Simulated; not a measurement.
# AlAs: reading a Seebeck plot

AlAs, cubic, space group F4̄3m (No. 216), with a = 5.661 Å. Bands from the unnamed code (r²SCAN and spin–orbit coupling, 14 × 14 × 14 k-points) were interpolated to a fine mesh. The Boltzmann equation is solved for rigid bands with a constant relaxation time τ. The run uses the measured cell.

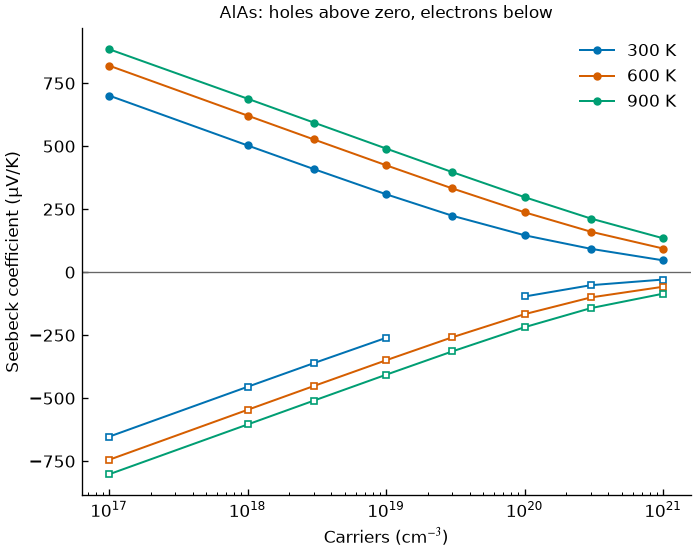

## Questions

1. Which carriers give the larger |S| at 300 K and 10²⁰ cm⁻³?
2. What is S of electrons at 10¹⁹ cm⁻³ and 300 K?
3. What does heating to 900 K do to it?
4. Why does |S| fall with doping?

## Answers

1. Holes: 146 µV/K against 96 µV/K.
2. About −260 µV/K.
3. |S| rises to 407 µV/K.
4. More carriers bring the Fermi level closer to the band of the electrons or into it, so that each carries less energy relative to the Fermi level.

Points that the mesh of k-points doesn't resolve are missing.

Unless a measurement is named, the values are calculated.

Measured cost of this study's runs, whether or not they are used above (AlAs, 2 atoms), all on 4 threads of Arm Neoverse V2, shared host:

| program | run | level | k-mesh | cutoff | dense mesh | runs | wall time |
| --- | --- | --- | --- | --- | --- | --- | --- |
| unnamed code | SCF | r2SCAN | 8×8×8 | 500 eV | – | 1 | 1.2 s |
| unnamed code | SCF, dense-mesh levels and bands, from a saved state | r2SCAN | 8×8×8 | 500 eV | 14×14×14 | 1 | 3 s |
| unnamed code | SCF and states at listed k-points, from a saved state | r2SCAN | 8×8×8 | 500 eV | – | 1 | 4.1 s |
| BoltzTraP2 | BoltzTraP2 interpolation and integration | r2SCAN | – | – | 14×14×14 | 1 | 4.2 s |
| unnamed code | SCF and states at listed k-points | r2SCAN | 6×6×6 | 500 eV | – | 4 | 1.1 to 1.6 s each |
| unnamed code | relaxation of atoms and states at listed k-points | r2SCAN | 6×6×6 | 500 eV | – | 2 | 4.4 to 4.7 s each |
| unnamed code | SCF | r2SCAN, spin-orbit | 8×8×8 | 500 eV | – | 1 | 5 s |
| unnamed code | SCF, dense-mesh levels and bands, from a saved state | r2SCAN, spin-orbit | 8×8×8 | 500 eV | 14×14×14 | 1 | 14 s |
| unnamed code | SCF and states at listed k-points, from a saved state | r2SCAN, spin-orbit | 8×8×8 | 500 eV | – | 1 | 20 s |
